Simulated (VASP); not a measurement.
# Gap, carriers and strain in Cu2O, part 5 of 7

The runs below take Cu2O at its given cell and follow the band edges through several levels. The start is a cell from a database of measured crystal structures.

VASP 6.6.1, plane waves and PAW; the level of theory is named at each step.

So far, least gap on mesh and path (eV): step 3 (bands on a dense mesh) 0.491; step 6 (k-mesh 6×6×6, points per path segment 16) 0.491.

The database entry behind the starting cell differs from later determinations by our own check (0.1 to 0.3 % short, probably kX units), so it need not match the best structure at ambient conditions.

## 7. Strained cell, atoms relaxed, strain hydrostatic -0.5 %

Level of this step: PBEsol; plane waves and PAW (Cu, O) (VASP).

Strain can move atoms inside the cell where symmetry leaves them free, so a relaxation comes before the gap is read.

INCAR reads:

```
SYSTEM = Cu2O
PREC = Accurate
ENCUT = 520
EDIFF = 1E-06
NELM = 100
ISMEAR = 0
SIGMA = 0.02
LREAL = .FALSE.
ALGO = Normal
GGA = PS
NBANDS = 34
LORBIT = 11
LWAVE = .FALSE.
LCHARG = .FALSE.
KPAR = 4
IBRION = 2
NSW = 30
ISIF = 2
EDIFFG = -0.003
```

POSCAR reads:

```
Cu2O
1.0
    4.2387000000      0.0000000000      0.0000000000
    0.0000000000      4.2387000000      0.0000000000
    0.0000000000      0.0000000000      4.2387000000
Cu O
4 2
Direct
    0.2500000000      0.2500000000      0.2500000000
    0.2500000000      0.7500000000      0.7500000000
    0.7500000000      0.7500000000      0.2500000000
    0.7500000000      0.2500000000      0.7500000000
    0.0000000000      0.0000000000      0.0000000000
    0.5000000000      0.5000000000      0.5000000000
```

KPOINTS reads:

```
Automatic mesh
0
Gamma
6 6 6
0 0 0
```

The projector-augmented-wave data sets are Cu and O (PBE family, release 64).

Command:

```console
> mpirun -np 4 vasp_std
```

What it wrote:

```text
[... set-up lines as in an earlier step ...]
 entering main loop
       N       E                     dE             d eps       ncg     rms          rms(c)
DAV:   1     0.528238713656E+03    0.52824E+03   -0.25667E+04  1368   0.260E+03
DAV:   2     0.547899810855E+02   -0.47345E+03   -0.45912E+03  1362   0.470E+02
DAV:   3    -0.305911469636E+02   -0.85381E+02   -0.82365E+02  1888   0.222E+02
DAV:   4    -0.362157844983E+02   -0.56246E+01   -0.55411E+01  2070   0.634E+01
DAV:   5    -0.362835664482E+02   -0.67782E-01   -0.67638E-01  1904   0.862E+00    0.193E+01
DAV:   6    -0.338099311426E+02    0.24736E+01   -0.69951E+01  1766   0.159E+02    0.134E+01
DAV:   7    -0.298801226765E+02    0.39298E+01   -0.16612E+01  1758   0.100E+02    0.327E+00
DAV:   8    -0.299821857345E+02   -0.10206E+00   -0.21274E+00  1860   0.967E+00    0.158E+00
DAV:   9    -0.299537262511E+02    0.28459E-01   -0.12987E-01  1884   0.483E+00    0.853E-01
DAV:  10    -0.299423022479E+02    0.11424E-01   -0.65422E-02  1886   0.473E+00    0.273E-01
DAV:  11    -0.299410027065E+02    0.12995E-02   -0.69906E-03  2102   0.108E+00    0.519E-02
DAV:  12    -0.299409919732E+02    0.10733E-04   -0.72120E-04  1742   0.274E-01    0.310E-02
DAV:  13    -0.299409898434E+02    0.21298E-05   -0.20532E-04  1792   0.221E-01    0.150E-02
DAV:  14    -0.299409864729E+02    0.33706E-05   -0.22031E-05  1814   0.103E-01    0.429E-03
DAV:  15    -0.299409862022E+02    0.27071E-06   -0.82545E-07   786   0.174E-02
   1 F= -.29940986E+02 E0= -.29940986E+02  d E =-.299410E+02
 curvature:   0.00 expect dE= 0.000E+00 dE for cont linesearch  0.000E+00
 trial: gam= 0.00000 g(F)=  0.925E-56 g(S)=  0.000E+00 ort = 0.000E+00 (trialstep = 0.100E+01)
 search vector abs. value=  0.100E-09
 reached required accuracy - stopping structural energy minimisation
```

Wall time 8 s (4 MPI ranks of AMD EPYC 9R45, shared host); peak memory 0.69 GiB.

OUTCAR, selected parts (step 7):

```text
   ENCUT  =  520.0 eV  38.22 Ry    6.18 a.u.   7.88  7.88  7.88*2*pi/ulx,y,z

   NELECT =      56.0000    total number of electrons

 E-fermi :   4.8921

 k-point     1 :       0.0000    0.0000    0.0000
  band No.  band energies     occupation
    ...
     24       3.1741      2.00000
     25       3.1741      2.00000
     26       4.7802      2.00000
     27       4.7802      2.00000
     28       4.7802      2.00000
     29       5.3061      0.00000
     30       5.9044      0.00000
     31       5.9044      0.00000
     32      12.7657      0.00000
     33      12.7657      0.00000
    ...

  Total       -0.2722846     -0.2722846     -0.2722846      0.0000000     -0.0000000     -0.0000000
  in kB       -5.7284293     -5.7284293     -5.7284293      0.0000000     -0.0000000     -0.0000000
  external PRESSURE =      -5.7284293 kB  Pullay stress =       0.0000000 kB

 POSITION                                       TOTAL-FORCE (eV/Angst)
 -----------------------------------------------------------------------------------
      1.05967      1.05967      1.05967        -0.000000      0.000000      0.000000
      1.05967      3.17902      3.17902        -0.000000      0.000000      0.000000
      3.17902      3.17902      1.05967         0.000000     -0.000000      0.000000
      3.17902      1.05967      3.17902        -0.000000      0.000000     -0.000000
      0.00000      0.00000      0.00000         0.000000     -0.000000     -0.000000
      2.11935      2.11935      2.11935         0.000000     -0.000000     -0.000000
 -----------------------------------------------------------------------------------
    total drift:                               -0.000000      0.000000      0.000000

  FREE ENERGIE OF THE ION-ELECTRON SYSTEM (eV)
  ---------------------------------------------------
  free  energy   TOTEN  =       -29.9409862022 eV

  energy  without entropy=      -29.9409862022  energy(sigma->0) =      -29.94098620

[... 7 parts as in an earlier step ...]

[... 10 further parts left out ...]
```

The forces vanish from the start, and no atom moves.

Numbers from this step:

| Item | Value |
| --- | --- |
| SCF cycles | 15 |
| bands | 34 |
| free energy (TOTEN) | -29.94 eV |
| Fermi energy | 4.892 eV |
| pressure | -0.5728 GPa |
| gap on the k-mesh | 0.5259 eV |
| least direct gap on the k-mesh | 0.5259 eV |

## 8. Bands of the strained cell, strain hydrostatic -0.5 %

The gap is read at the strained, relaxed geometry.

Changes to INCAR since step 7:

```diff
@@ -10,3 +10,3 @@
 GGA = PS
-NBANDS = 34
+NBANDS = 44
 LORBIT = 11
@@ -15,5 +15,2 @@
 KPAR = 4
-IBRION = 2
-NSW = 30
 ISIF = 2
-EDIFFG = -0.003
```

POSCAR is that of step 7.

KPOINTS is that of step 7.

KPOINTS_OPT reads:

```
Line mode
16
Line-mode
Reciprocal
  0.00000000   0.00000000   0.00000000 GAMMA
  0.00000000   0.50000000   0.00000000 X

  0.00000000   0.50000000   0.00000000 X
  0.50000000   0.50000000   0.00000000 M

  0.50000000   0.50000000   0.00000000 M
  0.00000000   0.00000000   0.00000000 GAMMA

  0.00000000   0.00000000   0.00000000 GAMMA
  0.50000000   0.50000000   0.50000000 R

  0.50000000   0.50000000   0.50000000 R
  0.00000000   0.50000000   0.00000000 X

  0.50000000   0.50000000   0.00000000 M
  0.50000000   0.50000000   0.50000000 R
```

Command:

```console
> mpirun -np 4 vasp_std
```

What it wrote:

```text
[... set-up lines as in an earlier step ...]
 entering main loop
       N       E                     dE             d eps       ncg     rms          rms(c)
DAV:   1     0.552197098053E+03    0.55220E+03   -0.23556E+04  1792   0.200E+03
DAV:   2     0.632012455669E+02   -0.48900E+03   -0.44930E+03  1760   0.411E+02
DAV:   3    -0.306141290340E+02   -0.93815E+02   -0.87432E+02  1892   0.190E+02
DAV:   4    -0.362193699834E+02   -0.56052E+01   -0.55274E+01  2444   0.561E+01
DAV:   5    -0.362832967599E+02   -0.63927E-01   -0.63883E-01  2332   0.667E+00    0.193E+01
DAV:   6    -0.339018886263E+02    0.23814E+01   -0.43655E+01  2244   0.123E+02    0.134E+01
DAV:   7    -0.299604170515E+02    0.39415E+01   -0.12806E+01  2388   0.792E+01    0.280E+00
DAV:   8    -0.299742368234E+02   -0.13820E-01   -0.91071E-01  2440   0.589E+00    0.155E+00
DAV:   9    -0.299453847583E+02    0.28852E-01   -0.53552E-02  2192   0.262E+00    0.519E-01
DAV:  10    -0.299412191844E+02    0.41656E-02   -0.17182E-02  2416   0.192E+00    0.157E-01
DAV:  11    -0.299410432539E+02    0.17593E-03   -0.16371E-03  2572   0.474E-01    0.595E-02
DAV:  12    -0.299409859266E+02    0.57327E-04   -0.22560E-04  2464   0.162E-01    0.142E-02
DAV:  13    -0.299409865379E+02   -0.61133E-06   -0.44606E-05  2456   0.812E-02    0.582E-03
DAV:  14    -0.299409863602E+02    0.17775E-06   -0.37339E-06  1596   0.284E-02
   1 F= -.29940986E+02 E0= -.29940986E+02  d E =-.118013E-33
 Start KPOINTS_OPT (optional k-point list driver)
k-point batch [1-20\96]
       N       E                     dE             ncg
DAV:   1     0.119803778574E+05   -0.34818E+04     1784
DAV:   2     0.250732119159E+04   -0.94731E+04     1760
DAV:   3     0.716703228531E+03   -0.17906E+04     1872
DAV:   4     0.607844332657E+03   -0.10886E+03     2316
DAV:   5     0.606255126810E+03   -0.15892E+01     2160
DAV:   6     0.606218440231E+03   -0.36687E-01     2332
DAV:   7     0.606217229675E+03   -0.12106E-02     2204
DAV:   8     0.606217169128E+03   -0.60546E-04     2092
DAV:   9     0.606217165868E+03   -0.32607E-05     1552
DAV:  10     0.606217165483E+03   -0.38418E-06     1300
[...]
k-point batch [81-96\96]
       N       E                     dE             ncg
DAV:   1     0.144801594964E+05   -0.20839E+05     1432
DAV:   2     0.687923580174E+04   -0.76009E+04     1424
DAV:   3     0.545907776849E+04   -0.14202E+04     1536
DAV:   4     0.538395532899E+04   -0.75122E+02     1792
DAV:   5     0.538287955734E+04   -0.10758E+01     1736
DAV:   6     0.538285441541E+04   -0.25142E-01     1716
DAV:   7     0.538285335958E+04   -0.10558E-02     1728
DAV:   8     0.538285330490E+04   -0.54684E-04     1572
DAV:   9     0.538285330190E+04   -0.30012E-05     1288
DAV:  10     0.538285330159E+04   -0.30666E-06      936
```

It took 33 s on 4 MPI ranks; peak memory 0.87 GiB; 2.2 min of CPU time.

From OUTCAR (step 8):

```text
   NELECT =      56.0000    total number of electrons

 E-fermi :   4.9465

 k-point     1 :       0.0000    0.0000    0.0000
  band No.  band energies     occupation
    ...
     24       3.1738      2.00000
     25       3.1738      2.00000
     26       4.7799      2.00000
     27       4.7799      2.00000
     28       4.7799      2.00000
     29       5.3058      0.00000
     30       5.9044      0.00000
     31       5.9044      0.00000
     32      12.7656      0.00000
     33      12.7656      0.00000
    ...

  Total       -0.2147869     -0.2147869     -0.2147869      0.0000000      0.0000000     -0.0000000
  in kB       -4.5187706     -4.5187706     -4.5187706      0.0000000      0.0000000     -0.0000000
  external PRESSURE =      -4.5187706 kB  Pullay stress =       0.0000000 kB

 POSITION                                       TOTAL-FORCE (eV/Angst)
 -----------------------------------------------------------------------------------
      1.05967      1.05967      1.05967        -0.000000      0.000000     -0.000000
      1.05967      3.17902      3.17902         0.000000      0.000000      0.000000
      3.17902      3.17902      1.05967        -0.000000     -0.000000      0.000000
      3.17902      1.05967      3.17902        -0.000000     -0.000000     -0.000000
      0.00000      0.00000      0.00000         0.000000     -0.000000      0.000000
      2.11935      2.11935      2.11935         0.000000     -0.000000      0.000000
 -----------------------------------------------------------------------------------
    total drift:                               -0.000000      0.000000      0.000000

  FREE ENERGIE OF THE ION-ELECTRON SYSTEM (eV)
  ---------------------------------------------------
  free  energy   TOTEN  =       -29.9409863602 eV

  energy  without entropy=      -29.9409863602  energy(sigma->0) =      -29.94098636

[... 10 parts as in an earlier step ...]

[... 7 further parts left out ...]
```

Numbers from this step:

```yaml
scf_cycles: 14
bands: 44
fermi_energy: 4.947 eV
pressure: -0.4519 GPa
least_gap_on_mesh_and_path: 0.5255 eV
least_direct_gap_on_mesh_and_path: 0.5259 eV
```

Electronic bands along the path, in eV, zero at the valence-band top; v1 is the highest filled band, c1 the lowest empty one:

| point | v4 | v3 | v2 | v1 | c1 | c2 | c3 | c4 |
| --- | --- | --- | --- | --- | --- | --- | --- | --- |
| Γ | -1.61 | 0.00 | 0.00 | 0.00 | 0.53 | 1.12 | 1.12 | 7.99 |
| X | -1.22 | -1.22 | -0.41 | -0.41 | 2.26 | 2.26 | 4.17 | 4.17 |
| M | -1.23 | -1.23 | -0.68 | -0.68 | 1.87 | 1.87 | 3.85 | 3.85 |
| Γ | -1.61 | 0.00 | 0.00 | 0.00 | 0.53 | 1.12 | 1.12 | 7.99 |
| R | -1.03 | -0.58 | -0.58 | -0.58 | 2.38 | 2.38 | 2.38 | 4.90 |
| X | -1.22 | -1.22 | -0.41 | -0.41 | 2.26 | 2.26 | 4.17 | 4.17 |
| jump to M | -1.23 | -1.23 | -0.68 | -0.68 | 1.87 | 1.87 | 3.85 | 3.85 |
| R | -1.03 | -0.58 | -0.58 | -0.58 | 2.38 | 2.38 | 2.38 | 4.90 |

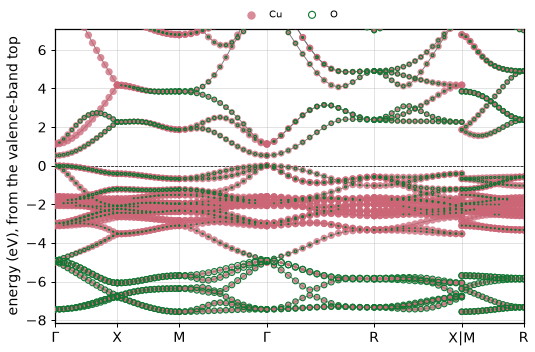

Electronic bands along the path; dots are coloured as in the legend, and their area grows with the weight.

Between step 6 and this run (strain hydrostatic -0.5 %) the value for the least gap on mesh and path moves from 0.491 eV to 0.525 eV.

## 9. Strained cell, atoms relaxed, strain hydrostatic 0.5 %

Changes to INCAR since step 8:

```diff
@@ -10,3 +10,3 @@
 GGA = PS
-NBANDS = 44
+NBANDS = 34
 LORBIT = 11
@@ -15,2 +15,5 @@
 KPAR = 4
+IBRION = 2
+NSW = 30
 ISIF = 2
+EDIFFG = -0.003
```

Changes to POSCAR since step 8:

```diff
@@ -2,5 +2,5 @@
 1.0
-    4.2387000000      0.0000000000      0.0000000000
-    0.0000000000      4.2387000000      0.0000000000
-    0.0000000000      0.0000000000      4.2387000000
+    4.2813000000      0.0000000000      0.0000000000
+    0.0000000000      4.2813000000      0.0000000000
+    0.0000000000      0.0000000000      4.2813000000
 Cu O
```

KPOINTS is that of step 8.

Command:

```console
> mpirun -np 4 vasp_std
```

What it wrote:

```text
[... set-up lines as in an earlier step ...]
 entering main loop
       N       E                     dE             d eps       ncg     rms          rms(c)
DAV:   1     0.529739080504E+03    0.52974E+03   -0.25517E+04  1360   0.257E+03
DAV:   2     0.571516812585E+02   -0.47259E+03   -0.45804E+03  1368   0.472E+02
DAV:   3    -0.301108436119E+02   -0.87263E+02   -0.84174E+02  1874   0.226E+02
DAV:   4    -0.361048862313E+02   -0.59940E+01   -0.59032E+01  2098   0.653E+01
[...]
DAV:  13    -0.299090924465E+02    0.45436E-05   -0.22128E-04  1792   0.249E-01    0.160E-02
DAV:  14    -0.299090883250E+02    0.41216E-05   -0.24935E-05  1840   0.110E-01    0.388E-03
DAV:  15    -0.299090881288E+02    0.19617E-06   -0.87362E-07   802   0.167E-02
   1 F= -.29909088E+02 E0= -.29909088E+02  d E =-.299091E+02
[...]
reached required accuracy - stopping structural energy minimisation
```

The job ended after 8.6 s (4 MPI ranks; peak memory 0.7 GiB).

From OUTCAR (step 9):

```text
  Total       -2.0238943     -2.0238943     -2.0238943      0.0000000      0.0000000      0.0000000
  in kB      -41.3210572    -41.3210572    -41.3210572      0.0000000      0.0000000      0.0000000
  external PRESSURE =     -41.3210572 kB  Pullay stress =       0.0000000 kB

 POSITION                                       TOTAL-FORCE (eV/Angst)
 -----------------------------------------------------------------------------------
      1.07032      1.07032      1.07032         0.000000      0.000000     -0.000000
      1.07032      3.21097      3.21097        -0.000000     -0.000000      0.000000
      3.21097      3.21097      1.07032        -0.000000      0.000000      0.000000
      3.21097      1.07032      3.21097         0.000000     -0.000000     -0.000000
      0.00000      0.00000      0.00000        -0.000000     -0.000000     -0.000000
      2.14065      2.14065      2.14065        -0.000000     -0.000000     -0.000000
 -----------------------------------------------------------------------------------
    total drift:                               -0.000000      0.000000      0.000000

  FREE ENERGIE OF THE ION-ELECTRON SYSTEM (eV)
  ---------------------------------------------------
  free  energy   TOTEN  =       -29.9090881288 eV

  energy  without entropy=      -29.9090881288  energy(sigma->0) =      -29.90908813

[... 2 parts as in an earlier step ...]

[... 2 further parts left out ...]
[key lines of the parts left out:]
E-fermi :   4.5841
```

The forces vanish from the start, and no atom moves.

## 10. Bands of the strained cell, strain hydrostatic 0.5 %

Changes to INCAR since step 9:

```diff
@@ -10,3 +10,3 @@
 GGA = PS
-NBANDS = 34
+NBANDS = 44
 LORBIT = 11
@@ -15,5 +15,2 @@
 KPAR = 4
-IBRION = 2
-NSW = 30
 ISIF = 2
-EDIFFG = -0.003
```

POSCAR is that of step 9.

KPOINTS is that of step 9.

KPOINTS_OPT is that of step 8.

Command:

```console
> mpirun -np 4 vasp_std
```

What it wrote:

```text
[... set-up lines as in an earlier step ...]
 entering main loop
       N       E                     dE             d eps       ncg     rms          rms(c)
DAV:   1     0.555587531332E+03    0.55559E+03   -0.23915E+04  1784   0.201E+03
DAV:   2     0.649324228246E+02   -0.49066E+03   -0.45149E+03  1776   0.411E+02
DAV:   3    -0.301722117836E+02   -0.95105E+02   -0.88290E+02  1888   0.190E+02
DAV:   4    -0.360964651378E+02   -0.59243E+01   -0.58390E+01  2420   0.563E+01
[...]
DAV:  12    -0.299090881704E+02    0.67356E-04   -0.26191E-04  2456   0.172E-01    0.165E-02
DAV:  13    -0.299090885877E+02   -0.41732E-06   -0.55972E-05  2448   0.949E-02    0.643E-03
DAV:  14    -0.299090882990E+02    0.28869E-06   -0.47074E-06  1892   0.322E-02
   1 F= -.29909088E+02 E0= -.29909088E+02  d E =-.560733E-30
 Start KPOINTS_OPT (optional k-point list driver)
k-point batch [1-20\96]
       N       E                     dE             ncg
DAV:   1     0.117465381400E+05   -0.30452E+04     1776
DAV:   2     0.227330751056E+04   -0.94732E+04     1768
DAV:   3     0.486974726437E+03   -0.17863E+04     1900
DAV:   4     0.375624891678E+03   -0.11135E+03     2332
[...]
DAV:   8     0.374018706341E+03   -0.55860E-04     2044
DAV:   9     0.374018703500E+03   -0.28402E-05     1588
DAV:  10     0.374018703163E+03   -0.33738E-06     1240
[...]
k-point batch [81-96\96]
       N       E                     dE             ncg
DAV:   1     0.143369150677E+05   -0.20934E+05     1424
DAV:   2     0.677870697810E+04   -0.75582E+04     1416
DAV:   3     0.534287147601E+04   -0.14358E+04     1536
DAV:   4     0.526229567965E+04   -0.80576E+02     1808
[...]
DAV:   8     0.526096439988E+04   -0.68623E-04     1576
DAV:   9     0.526096439608E+04   -0.38033E-05     1320
DAV:  10     0.526096439571E+04   -0.36592E-06      980
```

It took 32 s on 4 MPI ranks; peak memory 0.88 GiB; 2.1 min of CPU time.

OUTCAR, selected parts (step 10):

```text
  Total       -1.9655990     -1.9655990     -1.9655990      0.0000000      0.0000000     -0.0000000
  in kB      -40.1308654    -40.1308654    -40.1308654      0.0000000      0.0000000     -0.0000000
  external PRESSURE =     -40.1308654 kB  Pullay stress =       0.0000000 kB

 POSITION                                       TOTAL-FORCE (eV/Angst)
 -----------------------------------------------------------------------------------
      1.07032      1.07032      1.07032        -0.000000     -0.000000      0.000000
      1.07032      3.21097      3.21097         0.000000     -0.000000     -0.000000
      3.21097      3.21097      1.07032        -0.000000      0.000000      0.000000
      3.21097      1.07032      3.21097         0.000000     -0.000000     -0.000000
      0.00000      0.00000      0.00000         0.000000      0.000000      0.000000
      2.14065      2.14065      2.14065         0.000000      0.000000      0.000000
 -----------------------------------------------------------------------------------
    total drift:                               -0.000000      0.000000      0.000000

  FREE ENERGIE OF THE ION-ELECTRON SYSTEM (eV)
  ---------------------------------------------------
  free  energy   TOTEN  =       -29.9090882990 eV

  energy  without entropy=      -29.9090882990  energy(sigma->0) =      -29.90908830

[... 2 parts as in an earlier step ...]

[... 1 further part left out ...]
[key lines of the parts left out:]
E-fermi :   4.5987
```

The run ends at a pressure of -4.01 GPa.

(Continued in part 6 of 7.)

[Lines on the potential files, build, host, timing and source positions are cut from VASP's logs without a mark.]

[Logs are printed without paths, hosts, clocks, repeated set-up lines and the standing remarks that a program may print on its own settings, such as how far it seeks lower states.]

[Hosts, paths, dates, database ids (printed as entryN), source tags and the programs' standing remarks are cut or masked in the printed files.]

[In band tables of VASP the shares of atoms and orbitals are scaled to a sum of 1 inside the atoms' spheres.]
